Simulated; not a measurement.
Single-point calculation of Be8Se8

System: Be8Se8.
Method: RKS PBE0-D4/def2-SVP.

The geometry comes from this level: PBE-D4/def2-SVP.

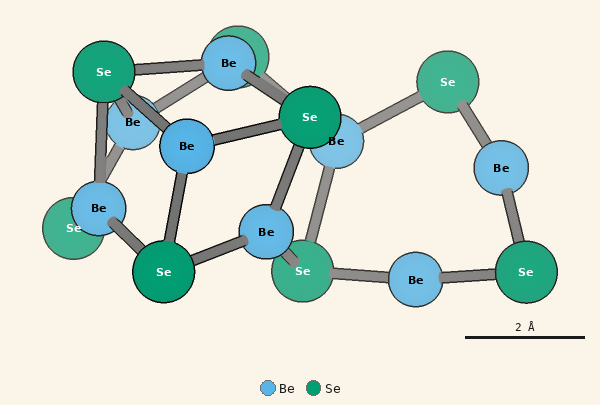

*The structure as given in the input (ball-and-stick view, seen at a tilt). Sticks mark near contacts.*

Bond lengths as drawn: Be–Se 2.00 to 2.46 Å.

### Input file
```yaml
crystal:
  periodic: [false, false, false]
  atoms:
    - {symbol: Be, position_ang: [0.442080, -0.022875, -3.883388]}
    - {symbol: Be, position_ang: [-1.333679, 1.349277, 1.985561]}
    - {symbol: Be, position_ang: [-0.421037, -0.590724, 2.920862]}
    - {symbol: Be, position_ang: [0.786338, 1.616253, 0.808037]}
    - {symbol: Be, position_ang: [0.424317, -1.278361, 0.261974]}
    - {symbol: Be, position_ang: [-0.777634, 0.877584, -1.373402]}
    - {symbol: Be, position_ang: [1.793478, -0.313325, 1.886914]}
    - {symbol: Be, position_ang: [-0.368052, -1.758260, -2.476224]}
    - {symbol: Se, position_ang: [-0.183856, 1.762290, -3.222873]}
    - {symbol: Se, position_ang: [0.846108, -2.217622, 2.196872]}
    - {symbol: Se, position_ang: [-2.444231, -0.150940, 2.853942]}
    - {symbol: Se, position_ang: [0.906212, 1.351507, 3.009067]}
    - {symbol: Se, position_ang: [0.786406, -2.038282, -4.105027]}
    - {symbol: Se, position_ang: [-1.456016, -1.219453, -0.810175]}
    - {symbol: Se, position_ang: [-1.053334, 2.471099, 0.160596]}
    - {symbol: Se, position_ang: [2.052899, 0.161854, -0.212736]}
basis:
  gaussian: {orbitals: def2-SVP, initial_orbitals: start.molden}
hamiltonian: {xc: pbe0, dispersion: d4}
scf: {omitted_lower_state_checks: [starts]}
output: {orbitals: {seedname: orbitals}}
```

Run on 4 threads of Arm Neoverse V2, 23 GiB of memory available, shared host.

Command:
```bash
dft run in.yaml --threads 4 --pin off --events-out ev --progress --plain --max-ram 6963MiB
```

### Log
```
Functional definition: PBE0
  name "PBE0"
  cite "Adamo & Barone, J. Chem. Phys. 110, 6158 (1999) doi:10.1063/1.478522"
  cite "Perdew, Burke & Ernzerhof, Phys. Rev. Lett. 77, 3865 (1996) doi:10.1103/PhysRevLett.77.3865"
  parent pbe
  parameter a = 0.25
  parameter kappa = 0.804
  parameter beta = 0.06672455060314922
  exchange = (1 - a)*pbe_x(kappa = kappa, mu = beta*pi^2/3) + a*exact_x
  correlation = pbe_c(beta = beta)
these checks for a lower state are left out or cut short: starts
3480 factors; integrals over basis functions are off by at most 1.9e-4 eV
mean field evaluation 1: about -525894.6632 eV, gradient 1.4e1 eV
mean field evaluation 2: about -525894.9694 eV, gradient 3.9e-1 eV
mean field evaluation 4: about -525895.3795 eV, gradient 2.9e-3 eV
mean field -525895.37955033 eV, -19326.2987337834 hartree, gradient 2.1e-5 eV, S^2 0.000000; 0 other end points of the search recorded, 0 dependent functions left out
reference -525895.37960164 eV, -19326.2987356689 hartree; 152, 152 occupied and 176, 176 virtual orbitals, 3480 factors
Total energy: -525896.69333933 eV, -19326.3470146388 hartree
Checks for a lower state left out: starts
```

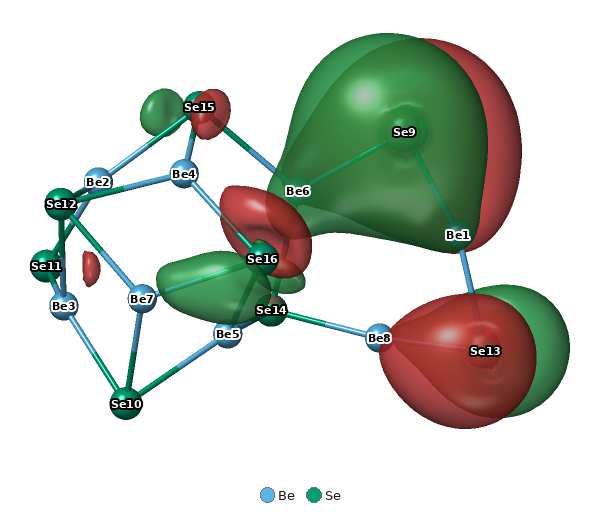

*The HOMO−1 at ±0.05 Å⁻³ᐟ² (green and red are the two phases), seen at a tilt.*

Its energy is −6.97 eV.

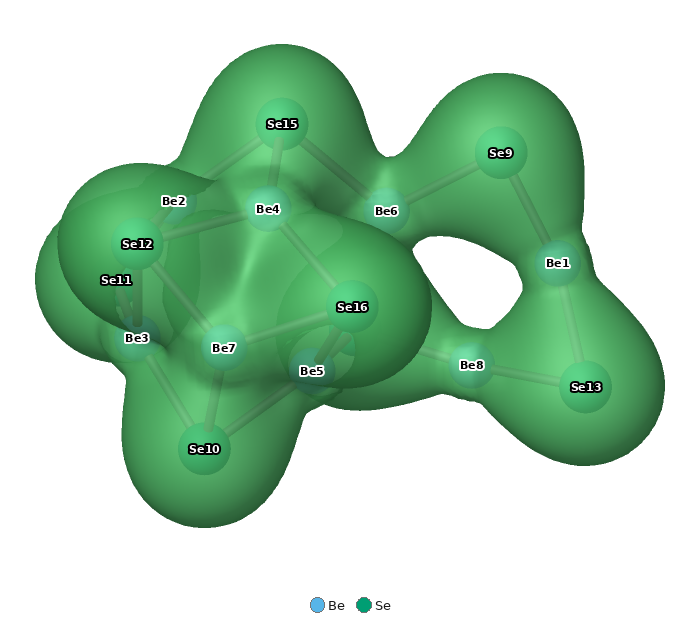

*Isosurface of the total electron density at 0.2 e/Å³ (green), seen face on.*

At this value the surface is in one piece. On the grid the lowest density along these lines, outside the cores, is 0.52 e/Å³ (Be–Se, 2.00 Å), 0.47 e/Å³ (Be–Se, 2.06 Å), 0.4 e/Å³ (Be–Se, 2.13 Å) and 0.36 e/Å³ (Be–Se, 2.18 Å).

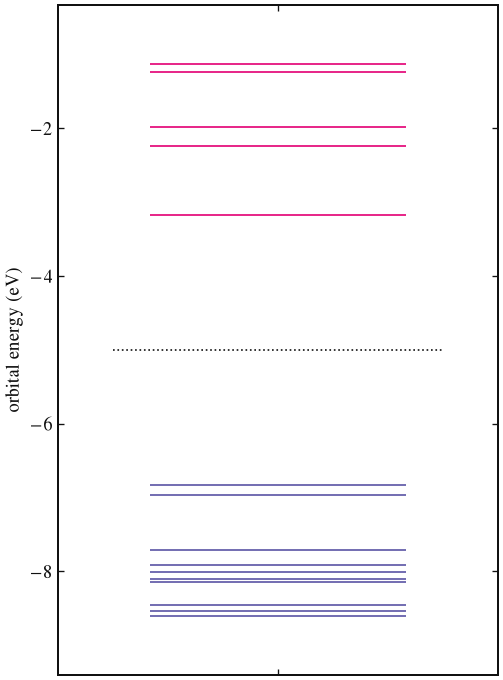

*Orbital energies near the frontier; the dotted line parts filled from empty levels, and levels within 0.02 eV of each other stand side by side.*

Highest filled −6.83 eV, lowest empty −3.18 eV, 3.65 eV apart.

### Key numbers

- outcome: converged
- total energy: −525896.6933 eV
- mean-field energy: −525895.3796 eV
- dispersion energy: −1.3137 eV
- SCF solution under orbital rotations: stable
- HOMO: −6.83 eV
- LUMO: −3.18 eV
- wall time: 36 s (CPU time 2.3 min)
- peak memory: 2.4 GiB
